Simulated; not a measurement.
# O_i (6-fold void) in LiLaO2 (P2_1/c), charge 0, part 2 of 2

Aim: the structure, spin and electronic states of O_i (6-fold void) in LiLaO2 (P2_1/c) with charge 0. The model is a cell of 64 host atoms with 1 O put in.

Plane-wave PAW DFT, PBEsol; relaxation and single points of a defect supercell.

So far: The structure; Relaxing the atoms, PBEsol.

**2. Relaxing the atoms, PBEsol (continued)**

Level of this step: plane-wave PAW DFT, PBEsol; relaxation of all atoms of a defect supercell.

Step by step:

| step | energy less that of the first step (eV) | largest force component (eV/Å) |
| --- | --- | --- |
| 1 | 0.0000 | 3.9386 |
| 2 | -1.2458 | 2.4223 |
| 3 | -2.5339 | 2.4118 |
| 4 | -3.1519 | 2.0181 |
| 5 | -3.7920 | 1.7141 |
| 6 | -4.3190 | 0.7757 |
| 7 | -4.4208 | 0.4048 |
| 8 | -4.4889 | 0.4065 |
| 9 | -4.5308 | 0.1698 |
| 10 | -4.5777 | 0.2351 |
| 11 | -4.6518 | 0.5273 |
| 12 | -4.7161 | 0.7175 |
| 13 | -4.8753 | 0.3738 |
| 14 | -4.8791 | 0.3257 |
| 15 | -4.9188 | 0.2467 |
| 16 | -4.9315 | 0.1227 |
| 17 | -4.9428 | 0.0286 |
| 18 | -4.9435 | 0.0133 |

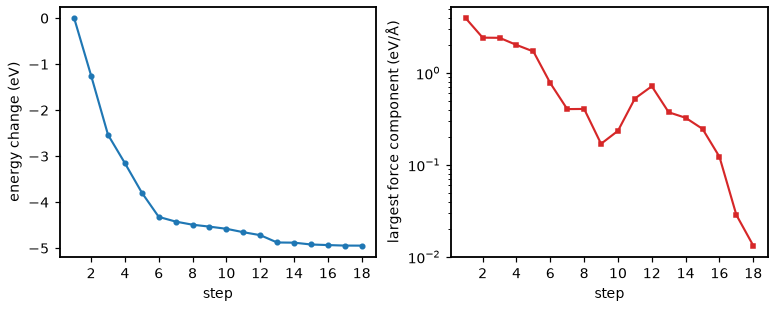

Energy and largest force along the relaxation.

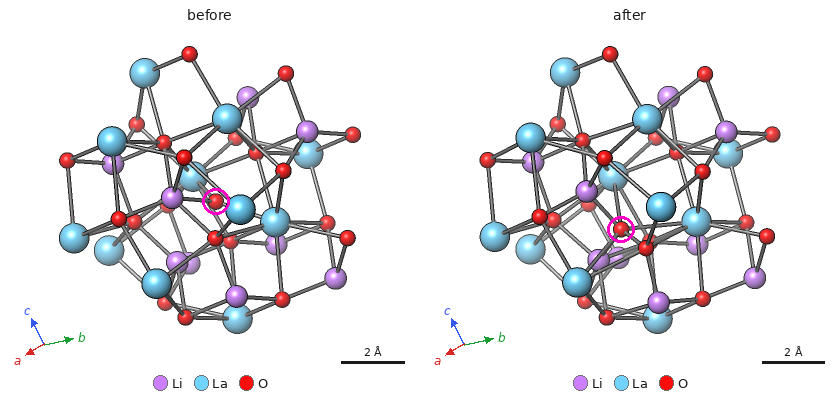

Before and after: the atoms that start within 5 Å of the centre. O65, which moves most, is ringed if it is among them.

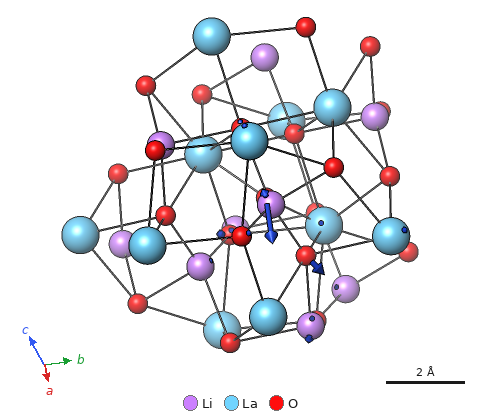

Displacements in the relaxation from the typed sites near the centre, scaled, the mean shift taken out; the longest in the cell stands for 1.33 Å.

The atoms that moved most (Å, from the sites as typed, ahead of the random displacement, the mean shift of all atoms taken out):

```
atom      dx      dy      dz  length
 O65  -1.141   0.294   0.614   1.329
Li15   0.190  -0.048   0.514   0.550
 Li6  -0.127   0.054  -0.521   0.539
 O52  -0.200  -0.359   0.325   0.524
Li12   0.109   0.242  -0.077   0.276
 O61   0.006  -0.086  -0.249   0.263
Li14  -0.164  -0.170  -0.036   0.239
La20   0.059   0.052   0.126   0.149
```

The largest force component ends at 0.0133 eV/Å, within the tolerance of 0.02 eV/Å. The energy fell by 4.94 eV, counted from the randomly displaced start.

Neighbours of O65 at the end:

```
atom  distance (Å)
 O52         1.468
Li12         1.785
 Li1         2.002
La30         2.507
La28         2.711
Li14         2.734
 O61         2.834
 O57         2.865
```

Among the atoms that came to bonding distance: O52–O65 1.47 Å (from 2.07).

**3. Single point**

Defect states can disperse in a cell of this size, so the energy is taken again at a 2×2×2 shifted mesh, on the relaxed structure. This run also reports how far each state near the gap is spread.

The sampling is now a 2×2×2 shifted mesh.

Input file q0.point/input.yaml:

```yaml
crystal:
  checkpoint: "../q0.relax.run"
  host: checkpoint
basis:
  ecutwfc: 420
  xc_grid: 2
hamiltonian:
  xc: pbesol
kpoints:
  mp_grid: { grid: [2, 2, 2], shift: [0.5, 0.5, 0.5] }
scf:
  occupations: { method: fermi_dirac, width: 0.01 }
  max_iter: 80
output:
  forces: true
  eigenvalues: true
  charged_corrections:
    epsilon: [4.5, 4.58, 4.51]
    static_epsilon: [[20.94, 0.0, 1.74], [0.0, 19.87, 0.0], [1.74, 0.0, 23.55]]
    defect_position: [0.441262, 0.633824, 0.55312]
  eigenstates: { localisation: true }
  populations: true
  band_densities: [{ bands: [v1, v1] }, { bands: [c1, c1] }]
  write_density: true
  write_potential: true
  volumetric_format: npy
checkpoint:
  read: "../q0.relax.run"
  write: "../q0.point.run"
  compress: false
  write_wavefunctions: false
  write_every: 100000
```

Launch:

```console
$ dft run input.yaml --threads 4 --pin off --max-ram 7536MiB --backend cpu --events-out ev --progress --plain --runs-dir out
```

Numbers of over 12 decimals in the logs are rounded to 6 here.

Output:

```text
[...]
crystal.checkpoint: the structure is that of <dir>, a `relax` run, at its step 18: its result, under pbesol at a charge of 0 e; 65 atoms read, 0 with a starting moment; crystal.structure_sha256 for this input is
La: projections on atomic orbitals take those of the free atom [Kr 4d10] 4f0 5s2 5p6 5d1 6s2, of charge +0.00 (hamiltonian.pseudopotentials.projection_atoms); the dataset's partial waves leave at most 1.9e-5 of an orbital's norm unspanned inside its sphere
[...]
Crystal: 65 atoms, lattice volume = 819.245 Å³
Basis set: ecut = 420 eV, 16015 PW (Γ), exchange–correlation on 150×128×150 points (8 copies of the dense FFT grid, shifted against one another)
Bands: 276, of which v1, the nominal top of the filled ones, is band 211 counted from 1 (210 counted from 0)
Symmetry: 1 space group operations
[...]
k-points: 4 of 8 (time reversal used)
[...]
Stability of the state it starts from, as read at its close in the unpolarized treatment: not read negative (Ritz values of 1 − χ₀K, real part plus size of imaginary part, from 1.0 to 1.3, by its mixing steps under no symmetry)
[...]
iter 1 solved again at ethr=1.21e-7 eV; its pass at ethr=3.10e-3 eV (dr2=5.09e-4 eV) is discarded
[...]
SCF iter   6: F=-120434.788282 eV  HF=-120434.788282 eV  |F-HF|=1.57e-9  |Δ(HF+E_count)|=   2.75e-8  Δρ=8.59e-7  dr2=7.16e-9  ethr=2.37e-11  ⟨swp⟩=16.8  Hψ=7826  notcnv=0
SCF 1 converged in 6 iterations: F = -120434.788282 eV  dr2 = 7.16e-9
[...]
SCF converged after 6 iterations
Free energy (F): -120434.788282 eV
[...]
Internal energy: -120434.788282 eV  (E = F + TS)
E sigma→0 (E₀):  -120434.788282 eV
Fermi energy:    10.683963 eV
[...]
--- Forces (eV/Å), atoms counted from 1 ---
  atom   1  Li    -0.00038735    -0.00180465    -0.00444869
  atom   2  Li     0.00234152     0.00152749    -0.00050629
  [... 9 atoms left out ...]
  atom  12  Li     0.00222237    -0.00399883    -0.00182692
  [... 4 atoms left out ...]
  atom  17  La    -0.00665374    -0.00636290     0.01253693
  [... 12 atoms left out ...]
  atom  30  La    -0.00142003     0.00768229    -0.00211015
  [... 9 atoms left out ...]
  atom  40  O      0.00474617     0.00034558    -0.00359224
  [... 5 atoms left out ...]
  atom  46  O      0.00005810     0.00336967    -0.00251017
  [... 5 atoms left out ...]
  atom  52  O     -0.00234940    -0.00592283     0.00657441
  [... 4 atoms left out ...]
  atom  57  O     -0.00128643    -0.00290716    -0.00141256
  [... 3 atoms left out ...]
  atom  61  O      0.00093441     0.00243515    -0.00462511
  [... 3 atoms left out ...]
  atom  65  O      0.00982679     0.00615674    -0.00344448
  max |Σ_I F_I| component: 3.92e-5 eV/Å
--- Band table (eV) ---
[...]
[... further k-points left out ...]
--- Löwdin populations: 65 sites ---
  site symbol       q [e]
     0     Li      2.2622
     1     Li      2.2587
  [... 9 atoms left out ...]
    11     Li      2.2617
  [... 4 atoms left out ...]
    16     La     10.2413
  [... 12 atoms left out ...]
    29     La     10.2108
  [... 9 atoms left out ...]
    39      O      6.6641
  [... 5 atoms left out ...]
    45      O      6.6658
  [... 5 atoms left out ...]
    51      O      6.3207
  [... 4 atoms left out ...]
    56      O      6.7108
  [... 3 atoms left out ...]
    60      O      6.7956
  [... 3 atoms left out ...]
    64      O      6.4574
  spilling = 0.004434 (of n_electrons = 422.000000)
--- Band densities, each state counted as filled ---
  window                                       electrons  max residual (eV)  cut levels
  bands: [v1, v1]                               2.000000             3.3e-9           0
  bands: [c1, c1]                               2.000000             1.9e-4           0
```

The job ended after 79 s (4 threads of Arm Neoverse V1, shared host; peak memory 4.2 GiB; 5.2 min of CPU time).

Under PBEsol at a 2×2×2 shifted mesh the largest force component on this structure is 0.01 eV/Å.

States next to the filling edge at the first k-point, on the run's own zero (eigenstates.tsv). The participation number counts the atoms that a state is spread over, of 65; bands count from 0.

```csv
spin,band,energy (eV),occupation,participation,largest share on,share
both,205,8.476,2.00,28.8,O62,0.09
both,206,8.504,2.00,31.9,O37,0.07
both,207,8.520,2.00,33.0,O48,0.07
both,208,8.580,2.00,29.6,O65,0.09
both,209,8.634,2.00,33.2,O65,0.07
both,210,8.685,2.00,29.0,O65,0.09
both,211,12.673,0.00,18.6,O65,0.14
both,212,12.796,0.00,34.8,La29,0.07
both,213,12.849,0.00,42.0,La25,0.05
both,214,12.875,0.00,39.3,La18,0.05
both,215,12.914,0.00,34.5,O65,0.07
```

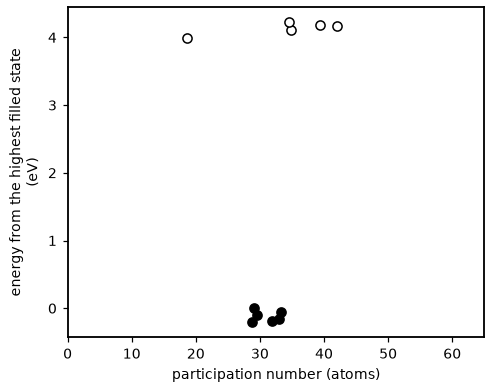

States next to the filling edge at the first k-point: energy against spread. Filled marks are occupied, open marks empty.

Under PBEsol at the first k-point of a 2×2×2 shifted mesh, the highest filled state is spread over 29 of 65 atoms, and the lowest empty one, 3.99 eV above it, is spread over 19 of 65 atoms.

Löwdin populations of the atoms near the centre, and their excess over far atoms of the same element, which can also hold differences between inequivalent host sites (the log counts sites from 0):

```csv
atom,distance from the centre (Å),electrons,excess
O65,1.32,6.457,-0.234
La17,1.99,10.241,0.000
La30,2.09,10.211,-0.030
O46,2.15,6.666,-0.026
Li12,2.22,2.262,0.004
O61,2.26,6.796,0.104
Li1,2.35,2.262,0.005
O52,2.46,6.321,-0.371
```

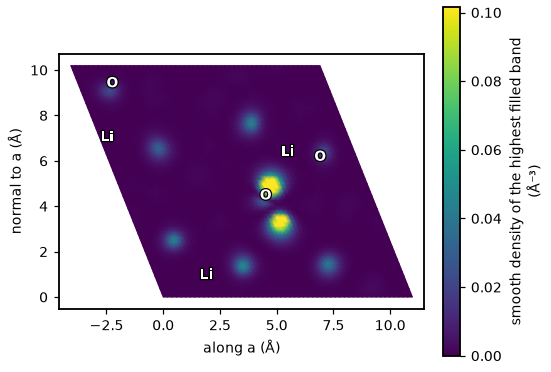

Smooth density of the highest filled band in the ac plane at fractional y = 0.634, through the centre, with atoms of Li and O within 0.45 Å of it.

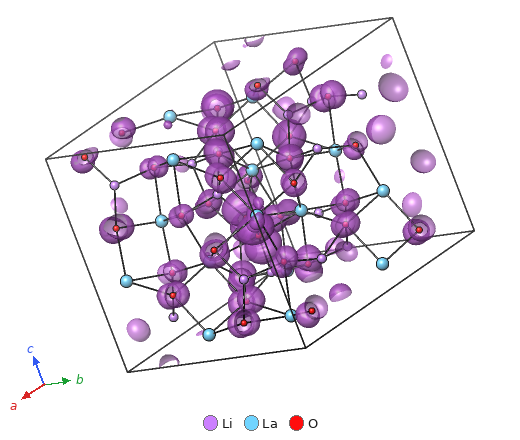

Surface of smooth density of the highest filled band = 0.0067 Å⁻³, which holds about 70 % of the integral of its size.

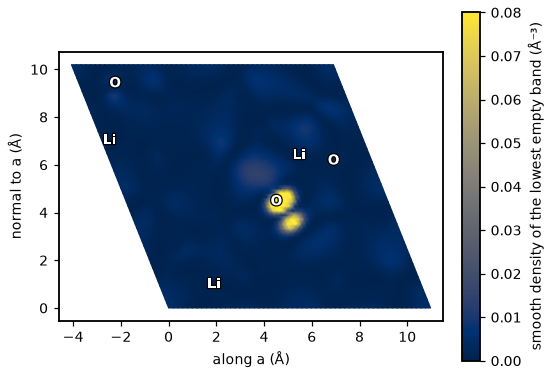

Smooth density of the lowest empty band in the ac plane at fractional y = 0.634, through the centre, with atoms of Li and O within 0.45 Å of it.

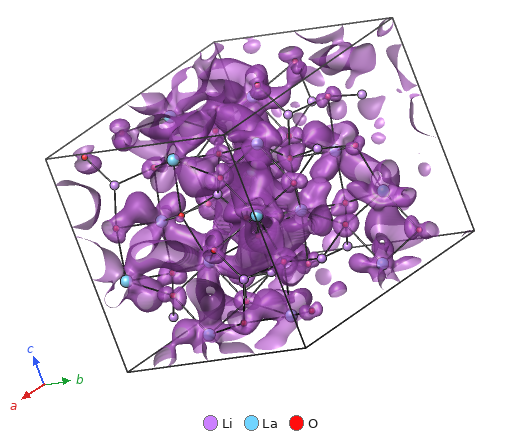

Surface of smooth density of the lowest empty band = 0.0029 Å⁻³, which holds about 70 % of the integral of its size.

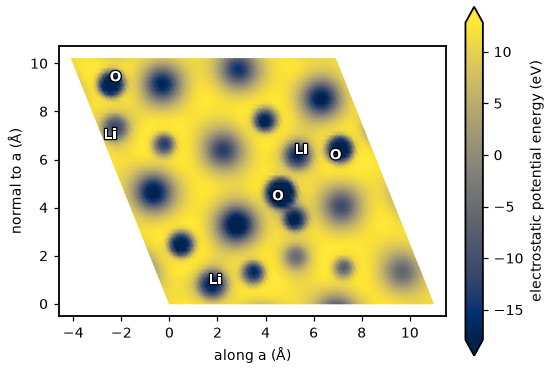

Electrostatic potential energy in the ac plane at fractional y = 0.634, through the centre, with atoms of Li and O within 0.45 Å of it. With pseudopotentials it is smooth inside the atoms' cores, unlike the true potential.

**4. Summary of results**

| Quantity | Value |
| --- | --- |
| charge | 0 |
| total moment | none, the run has no spin polarisation |
| energy gained in the first finished relaxation of this state as set up | 4.94 eV, from the start as set up |
| largest displacement from the places given at the start | 1.33 Å |
| neighbours of O65 | O 1.47, Li 1.79, Li 2.00, La 2.51, La 2.71, Li 2.73 Å |
| highest filled state at the first k-point | spread over 29 of 65 atoms |
| lowest empty state at the first k-point | 3.99 eV above it, spread over 19 of 65 atoms |

What this shows: At charge 0 the cell relaxes by 4.94 eV from its start (a figure that depends in part on that start) in its first finished relaxation; after the last one (PBEsol) atoms stand up to 1.33 Å from the places given at the start; at the first k-point the highest filled state is spread over 29 of 65 atoms and the lowest empty one lies 3.99 eV above it. The energy fell by 4.944 eV from the randomly displaced start; against the sites as typed, O65 ends farthest off, by 1.33 Å, once the mean shift is taken out. O65 ends 1.32 Å from where it was put, so the defect's name tells the start alone. Limits: PBEsol makes the gap too small and tends to spread out bound carriers; spin–orbit coupling, which can matter with heavy atoms, is left out.

[Logs are printed without paths, hosts, clocks, repeated set-up lines and the standing remarks that a program may print on its own settings, such as how far it seeks lower states.]

[Hosts, paths, dates, database ids (printed as entryN), source tags and the programs' standing remarks are cut or masked in the printed files.]

[A defect's name tells the site on which it was built; relaxed atoms can leave that site.]

[For some hosts the program warned that the k-mesh of the response run may be too coarse for force constants and the static dielectric constant; such warnings are not shown here.]
